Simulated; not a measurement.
# C₂H₃Cl₂N: Born-Oppenheimer dynamics

What does C₂H₃Cl₂N do in its first 50 fs with a Nosé-Hoover thermostat, with the temperature set to 700 K?

The runs use an electronic-structure code, Gaussian basis; r2SCAN/def2-SVP with rVV10 dispersion.

### 1 Structure used throughout

The geometry comes from an earlier relaxation with PBE0-D4/def2-TZVP; it is a stationary point, not always the lowest conformer.

SMILES `CN=C(Cl)Cl`, 8 atoms, charge 0, spin multiplicity 1.

Atoms are counted from 1 here; the program's logs count them from 0.

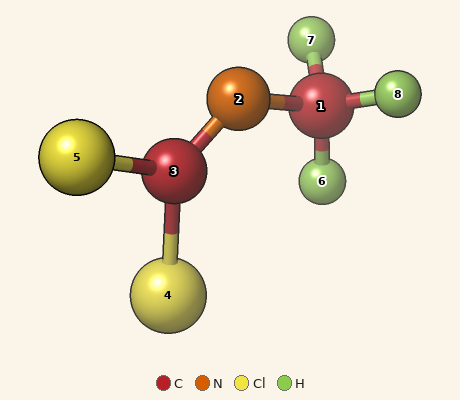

The geometry (carbon red, nitrogen orange, chlorine yellow, hydrogen green); atoms are numbered from 1 in the order of the file.

### 2 The run

The input, in.yaml:

```yaml
crystal:
  periodic: [false, false, false]
  atoms:
    - {symbol: C, position_ang: [-0.534934, -0.553587, 0.817044]}
    - {symbol: N, position_ang: [-0.039262, 0.671404, 0.259165]}
    - {symbol: C, position_ang: [0.576288, 0.741929, -0.809938]}
    - {symbol: Cl, position_ang: [0.981714, -0.587546, -1.871194]}
    - {symbol: Cl, position_ang: [1.142909, 2.247292, -1.420577]}
    - {symbol: H, position_ang: [-0.311487, -1.437467, 0.213161]}
    - {symbol: H, position_ang: [-0.106729, -0.676359, 1.814438]}
    - {symbol: H, position_ang: [-1.616398, -0.462769, 0.942102]}
basis:
  gaussian: {orbitals: def2-SVP}
hamiltonian: {xc: {name: r2SCAN}, dispersion: rvv10}
md: {timestep: 1 fs, n_steps: 50, ensemble: nvt_nose_hoover, temperature: 700, initial_velocities: maxwell_boltzmann, seed: 884}
```

Started as:

```console
dft run in.yaml --threads 2 --pin off --events-out ev --progress --plain --max-ram 4352MiB
```

The program printed:

```text
Functional definition: r2SCAN+rVV10
  name "r2SCAN+rVV10"
  cite "Furness, Kaplan, Ning, Perdew & Sun, J. Phys. Chem. Lett. 11, 8208 (2020) doi:10.1021/acs.jpclett.0c02405"
  cite "Furness, Kaplan, Ning, Perdew & Sun, J. Phys. Chem. Lett. 11, 9248 (2020) doi:10.1021/acs.jpclett.0c03077"
  cite "Vydrov & Van Voorhis, J. Chem. Phys. 133, 244103 (2010) doi:10.1063/1.3521275"
  cite "Sabatini, Gorni & de Gironcoli, Phys. Rev. B 87, 041108(R) (2013) doi:10.1103/PhysRevB.87.041108"
  cite "Ning et al., Phys. Rev. B 106, 075422 (2022) doi:10.1103/PhysRevB.106.075422"
  parent "r2scan"
  parameter k0 = 0.174
  parameter k1 = 0.065
  parameter a1 = 4.9479
  exchange = r2scan_x(k0 = k0, k1 = k1, a1 = a1)
  correlation = r2scan_c + rvv10(11.95, 0.0093)
1052 factors; their error is unknown
mean field evaluation 1: about -28633.7294 eV, gradient 5.5e1 eV
mean field evaluation 2: about -28586.2484 eV, gradient 1.4e2 eV
mean field evaluation 4: about -28640.7267 eV, gradient 1.3e1 eV
mean field evaluation 8: about -28641.1113 eV, gradient 2.1e-1 eV
mean field evaluation 16: about -28641.0494 eV, gradient 2.5e-4 eV
mean field -28641.04937994 eV, -1052.5391511121 hartree, gradient 8.3e-6 eV, S^2 0.000000; 0 other end points of the search recorded, 0 dependent functions left out
the calculation of the forces begins
reference -28641.04938672 eV, -1052.5391513613 hartree; 28, 28 occupied and 65, 65 virtual orbitals, 1052 factors
md step     0: t =     0.00 fs  T =   700.0 K  F+E_penalty+E_count = -28641.04937994 eV  E_kin = 0.542892 eV  conserved = -28640.50648794 eV  (31 SCF iters)
these checks for a lower state are left out or cut short: starts, cluster_reference, orbital_swaps, neighbouring_geometries, increment
1052 factors; their error is unknown
mean field -28640.98628824 eV, -1052.5368325349 hartree, gradient 2.4e-5 eV, S^2 0.000000; 0 other end points of the search recorded, 0 dependent functions left out
the calculation of the forces begins
reference -28640.98629503 eV, -1052.5368327845 hartree; 28, 28 occupied and 65, 65 virtual orbitals, 1052 factors
md step     1: t =     1.00 fs  T =   624.2 K  F+E_penalty+E_count = -28640.98628824 eV  E_kin = 0.484094 eV  conserved = -28640.50219603 eV  (32 SCF iters)
these checks for a lower state are left out or cut short: starts, cluster_reference, orbital_swaps, neighbouring_geometries, increment
1052 factors; their error is unknown
mean field evaluation 32: about -28640.8689 eV, gradient 1.8e-3 eV
mean field -28640.86893282 eV, -1052.5325198029 hartree, gradient 2.4e-5 eV, S^2 0.000000; 0 other end points of the search recorded, 0 dependent functions left out
the calculation of the forces begins
reference -28640.86893964 eV, -1052.5325200535 hartree; 28, 28 occupied and 65, 65 virtual orbitals, 1052 factors
md step     2: t =     2.00 fs  T =   481.7 K  F+E_penalty+E_count = -28640.86893282 eV  E_kin = 0.373592 eV  conserved = -28640.49535332 eV  (32 SCF iters)
[... from here on, the SCF cycles and remarks between the steps are left out ...]
md step     3: t =     3.00 fs  T =   386.5 K  F+E_penalty+E_count = -28640.79501254 eV  E_kin = 0.299733 eV  conserved = -28640.49532087 eV  (32 SCF iters)
md step     4: t =     4.00 fs  T =   349.2 K  F+E_penalty+E_count = -28640.76961017 eV  E_kin = 0.270833 eV  conserved = -28640.49886737 eV  (32 SCF iters)
md step     5: t =     5.00 fs  T =   311.8 K  F+E_penalty+E_count = -28640.74143910 eV  E_kin = 0.241798 eV  conserved = -28640.49980216 eV  (32 SCF iters)
md step     6: t =     6.00 fs  T =   249.5 K  F+E_penalty+E_count = -28640.69166957 eV  E_kin = 0.193496 eV  conserved = -28640.49841791 eV  (32 SCF iters)
md step     7: t =     7.00 fs  T =   189.3 K  F+E_penalty+E_count = -28640.64194480 eV  E_kin = 0.146841 eV  conserved = -28640.49543501 eV  (33 SCF iters)
md step     8: t =     8.00 fs  T =   191.7 K  F+E_penalty+E_count = -28640.64092476 eV  E_kin = 0.148693 eV  conserved = -28640.49266037 eV  (33 SCF iters)
md step     9: t =     9.00 fs  T =   298.6 K  F+E_penalty+E_count = -28640.72677547 eV  E_kin = 0.231588 eV  conserved = -28640.49577072 eV  (33 SCF iters)
md step    10: t =    10.00 fs  T =   450.0 K  F+E_penalty+E_count = -28640.85137449 eV  E_kin = 0.349032 eV  conserved = -28640.50319218 eV  (32 SCF iters)
md step    11: t =    11.00 fs  T =   521.4 K  F+E_penalty+E_count = -28640.90850380 eV  E_kin = 0.404390 eV  conserved = -28640.50533814 eV  (32 SCF iters)
md step    12: t =    12.00 fs  T =   476.9 K  F+E_penalty+E_count = -28640.86781327 eV  E_kin = 0.369827 eV  conserved = -28640.49961579 eV  (32 SCF iters)
md step    13: t =    13.00 fs  T =   410.0 K  F+E_penalty+E_count = -28640.81073438 eV  E_kin = 0.317982 eV  conserved = -28640.49476383 eV  (32 SCF iters)
md step    14: t =    14.00 fs  T =   402.1 K  F+E_penalty+E_count = -28640.80675824 eV  E_kin = 0.311850 eV  conserved = -28640.49729663 eV  (32 SCF iters)
md step    15: t =    15.00 fs  T =   420.7 K  F+E_penalty+E_count = -28640.82409899 eV  E_kin = 0.326273 eV  conserved = -28640.50062312 eV  (32 SCF iters)
md step    16: t =    16.00 fs  T =   404.6 K  F+E_penalty+E_count = -28640.81117109 eV  E_kin = 0.313787 eV  conserved = -28640.50061826 eV  (32 SCF iters)
md step    17: t =    17.00 fs  T =   344.6 K  F+E_penalty+E_count = -28640.76258087 eV  E_kin = 0.267282 eV  conserved = -28640.49895497 eV  (32 SCF iters)
md step    18: t =    18.00 fs  T =   275.2 K  F+E_penalty+E_count = -28640.70531673 eV  E_kin = 0.213408 eV  conserved = -28640.49593796 eV  (32 SCF iters)
md step    19: t =    19.00 fs  T =   256.2 K  F+E_penalty+E_count = -28640.68781080 eV  E_kin = 0.198710 eV  conserved = -28640.49347547 eV  (32 SCF iters)
md step    20: t =    20.00 fs  T =   323.5 K  F+E_penalty+E_count = -28640.74294950 eV  E_kin = 0.250920 eV  conserved = -28640.49681112 eV  (33 SCF iters)
md step    21: t =    21.00 fs  T =   415.7 K  F+E_penalty+E_count = -28640.82037672 eV  E_kin = 0.322422 eV  conserved = -28640.50328715 eV  (33 SCF iters)
md step    22: t =    22.00 fs  T =   425.8 K  F+E_penalty+E_count = -28640.82826355 eV  E_kin = 0.330212 eV  conserved = -28640.50403858 eV  (33 SCF iters)
md step    23: t =    23.00 fs  T =   344.1 K  F+E_penalty+E_count = -28640.75789802 eV  E_kin = 0.266898 eV  conserved = -28640.49761045 eV  (34 SCF iters)
md step    24: t =    24.00 fs  T =   277.1 K  F+E_penalty+E_count = -28640.70124513 eV  E_kin = 0.214877 eV  conserved = -28640.49350660 eV  (34 SCF iters)
md step    25: t =    25.00 fs  T =   292.6 K  F+E_penalty+E_count = -28640.71666146 eV  E_kin = 0.226947 eV  conserved = -28640.49736579 eV  (34 SCF iters)
md step    26: t =    26.00 fs  T =   334.1 K  F+E_penalty+E_count = -28640.75220049 eV  E_kin = 0.259140 eV  conserved = -28640.50130544 eV  (33 SCF iters)
md step    27: t =    27.00 fs  T =   327.1 K  F+E_penalty+E_count = -28640.74596076 eV  E_kin = 0.253719 eV  conserved = -28640.50114143 eV  (33 SCF iters)
md step    28: t =    28.00 fs  T =   268.3 K  F+E_penalty+E_count = -28640.69662988 eV  E_kin = 0.208089 eV  conserved = -28640.49805544 eV  (33 SCF iters)
md step    29: t =    29.00 fs  T =   219.4 K  F+E_penalty+E_count = -28640.65376110 eV  E_kin = 0.170136 eV  conserved = -28640.49366804 eV  (33 SCF iters)
md step    30: t =    30.00 fs  T =   256.8 K  F+E_penalty+E_count = -28640.68231257 eV  E_kin = 0.199181 eV  conserved = -28640.49371830 eV  (33 SCF iters)
md step    31: t =    31.00 fs  T =   373.0 K  F+E_penalty+E_count = -28640.77831423 eV  E_kin = 0.289312 eV  conserved = -28640.50034063 eV  (33 SCF iters)
md step    32: t =    32.00 fs  T =   456.6 K  F+E_penalty+E_count = -28640.84645353 eV  E_kin = 0.354142 eV  conserved = -28640.50467191 eV  (33 SCF iters)
md step    33: t =    33.00 fs  T =   433.3 K  F+E_penalty+E_count = -28640.82337577 eV  E_kin = 0.336066 eV  conserved = -28640.50079400 eV  (33 SCF iters)
md step    34: t =    34.00 fs  T =   363.0 K  F+E_penalty+E_count = -28640.76183427 eV  E_kin = 0.281522 eV  conserved = -28640.49482885 eV  (32 SCF iters)
md step    35: t =    35.00 fs  T =   339.3 K  F+E_penalty+E_count = -28640.74372656 eV  E_kin = 0.263167 eV  conserved = -28640.49601565 eV  (33 SCF iters)
md step    36: t =    36.00 fs  T =   350.8 K  F+E_penalty+E_count = -28640.75604763 eV  E_kin = 0.272082 eV  conserved = -28640.50037569 eV  (33 SCF iters)
md step    37: t =    37.00 fs  T =   326.2 K  F+E_penalty+E_count = -28640.73667680 eV  E_kin = 0.253025 eV  conserved = -28640.50102638 eV  (33 SCF iters)
md step    38: t =    38.00 fs  T =   245.8 K  F+E_penalty+E_count = -28640.67103295 eV  E_kin = 0.190622 eV  conserved = -28640.49862659 eV  (33 SCF iters)
md step    39: t =    39.00 fs  T =   153.1 K  F+E_penalty+E_count = -28640.59485178 eV  E_kin = 0.118764 eV  conserved = -28640.49491089 eV  (32 SCF iters)
md step    40: t =    40.00 fs  T =   121.6 K  F+E_penalty+E_count = -28640.56703238 eV  E_kin = 0.094343 eV  conserved = -28640.49194949 eV  (34 SCF iters)
md step    41: t =    41.00 fs  T =   201.1 K  F+E_penalty+E_count = -28640.63025022 eV  E_kin = 0.155949 eV  conserved = -28640.49409857 eV  (34 SCF iters)
md step    42: t =    42.00 fs  T =   350.0 K  F+E_penalty+E_count = -28640.75101682 eV  E_kin = 0.271412 eV  conserved = -28640.50035086 eV  (33 SCF iters)
md step    43: t =    43.00 fs  T =   461.7 K  F+E_penalty+E_count = -28640.83896417 eV  E_kin = 0.358071 eV  conserved = -28640.50307230 eV  (33 SCF iters)
md step    44: t =    44.00 fs  T =   489.9 K  F+E_penalty+E_count = -28640.85512001 eV  E_kin = 0.379945 eV  conserved = -28640.49906532 eV  (34 SCF iters)
md step    45: t =    45.00 fs  T =   496.7 K  F+E_penalty+E_count = -28640.85482491 eV  E_kin = 0.385186 eV  conserved = -28640.49533194 eV  (34 SCF iters)
md step    46: t =    46.00 fs  T =   539.1 K  F+E_penalty+E_count = -28640.88876930 eV  E_kin = 0.418071 eV  conserved = -28640.49831349 eV  (34 SCF iters)
md step    47: t =    47.00 fs  T =   573.9 K  F+E_penalty+E_count = -28640.91753480 eV  E_kin = 0.445114 eV  conserved = -28640.50212932 eV  (34 SCF iters)
md step    48: t =    48.00 fs  T =   534.1 K  F+E_penalty+E_count = -28640.88431258 eV  E_kin = 0.414259 eV  conserved = -28640.50186862 eV  (34 SCF iters)
md step    49: t =    49.00 fs  T =   417.9 K  F+E_penalty+E_count = -28640.78912070 eV  E_kin = 0.324110 eV  conserved = -28640.49865995 eV  (34 SCF iters)
these checks for a lower state are left out or cut short: starts, cluster_reference, orbital_swaps, neighbouring_geometries, increment
1052 factors; their error is unknown
mean field -28640.68212537 eV, -1052.5256547558 hartree, gradient 7.5e-6 eV, S^2 0.000000; 0 other end points of the search recorded, 0 dependent functions left out
the calculation of the forces begins
reference -28640.68213218 eV, -1052.5256550062 hartree; 28, 28 occupied and 65, 65 virtual orbitals, 1052 factors
1052 factors; their error is unknown
mean field evaluation 416: about -28640.6821 eV, gradient 2.2e-5 eV
mean field -28640.68212537 eV, -1052.5256547558 hartree, gradient 2.2e-5 eV, S^2 0.000000; 1 other end points of the search recorded, 0 dependent functions left out
the calculation of the forces begins
reference -28640.68213218 eV, -1052.5256550061 hartree; 28, 28 occupied and 65, 65 virtual orbitals, 1052 factors
md step    50: t =    50.00 fs  T =   287.9 K  F+E_penalty+E_count = -28640.68212537 eV  E_kin = 0.223299 eV  conserved = -28640.49386226 eV  (32 SCF iters)
Total energy: -28640.68213218 eV, -1052.5256550061 hartree
Atom 0 at    -0.498257    -0.595433     0.820372 Å, force    -2.103302    -0.105903    -3.989904 eV/Å
Atom 1 at    -0.034780     0.697350     0.286391 Å, force    -0.178181    -1.249175     1.041101 eV/Å
Atom 2 at     0.570035     0.751235    -0.792005 Å, force     0.544831     0.595868    -0.748449 eV/Å
Atom 3 at     0.966084    -0.621419    -1.866568 Å, force     0.012144     0.364441     0.031906 eV/Å
Atom 4 at     1.152960     2.286258    -1.432226 Å, force    -0.193516    -0.584552     0.107281 eV/Å
Atom 5 at    -0.236993    -1.465829     0.072856 Å, force     0.319351     1.094426     2.012727 eV/Å
Atom 6 at    -0.398856    -0.672032     1.878090 Å, force     0.716795    -0.346129     1.047859 eV/Å
Atom 7 at    -1.627372    -0.590670     0.634086 Å, force     0.881879     0.231024     0.497481 eV/Å
Dipole moment:    -0.159552    -0.299023     0.134172 e Å
```

Wall time 4.2 min (2 threads of AMD EPYC 7R43, shared host).

### 3 Frames and traces

Every 4 steps, with energies from the start:

| time (fs) | T (K) | potential (meV) | conserved (meV) | C3–Cl4 (Å) |
| --- | --- | --- | --- | --- |
| 0.0 | 700 | 0.0 | 0.00 | 1.749 |
| 4.0 | 349 | 279.8 | 7.62 | 1.709 |
| 8.0 | 192 | 408.5 | 13.83 | 1.693 |
| 12.0 | 477 | 181.6 | 6.87 | 1.705 |
| 16.0 | 405 | 238.2 | 5.87 | 1.732 |
| 20.0 | 324 | 306.4 | 9.68 | 1.762 |
| 24.0 | 277 | 348.1 | 12.98 | 1.793 |
| 28.0 | 268 | 352.8 | 8.43 | 1.824 |
| 32.0 | 457 | 202.9 | 1.82 | 1.845 |
| 36.0 | 351 | 293.3 | 6.11 | 1.847 |
| 40.0 | 122 | 482.3 | 14.54 | 1.831 |
| 44.0 | 490 | 194.3 | 7.42 | 1.810 |
| 48.0 | 534 | 165.1 | 4.62 | 1.794 |

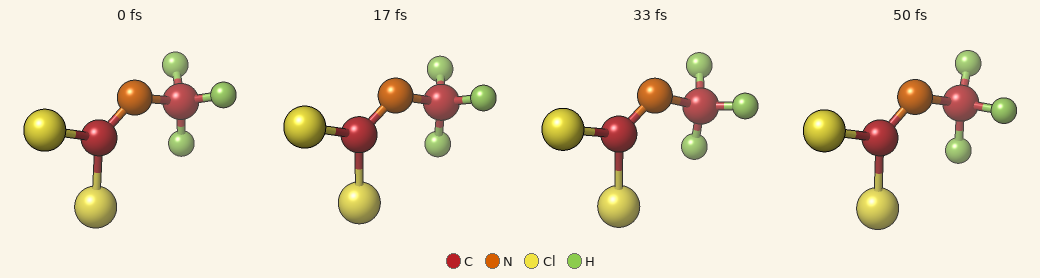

Four frames; sticks are those of the first frame.

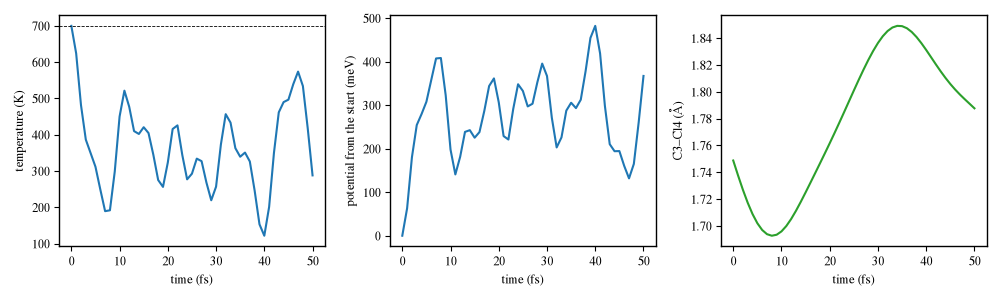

Temperature (the set value dashed), potential energy and the bond that swings most.

Positions (Å) and forces (eV/Å) at 50.0 fs:

```xyz
8

C    -0.498   -0.595    0.820   -2.103   -0.106   -3.990
N    -0.035    0.697    0.286   -0.178   -1.249    1.041
C     0.570    0.751   -0.792    0.545    0.596   -0.748
Cl    0.966   -0.621   -1.867    0.012    0.364    0.032
Cl    1.153    2.286   -1.432   -0.194   -0.585    0.107
H    -0.237   -1.466    0.073    0.319    1.094    2.013
H    -0.399   -0.672    1.878    0.717   -0.346    1.048
H    -1.627   -0.591    0.634    0.882    0.231    0.497
```

### 4 Summary of results

```
                              quantity                          value
                                length             50 steps of 1.0 fs
     temperature, first and last frame                     700, 288 K
              temperature, second half  mean 354 K, from 122 to 574 K
                swing of the potential                        482 meV
largest change of the conserved energy                      14.54 meV
                       range of C3–Cl4               1.693 to 1.849 Å
```

In words: The temperature starts at 700 K and ranges from 122 to 700 K; in so small a system it swings widely. The conserved energy moves by 14.54 meV, 3.0 % of the potential's swing. C3–Cl4 swings most, by 0.16 Å; no bond breaks. A run of 50 fs gives no averages.
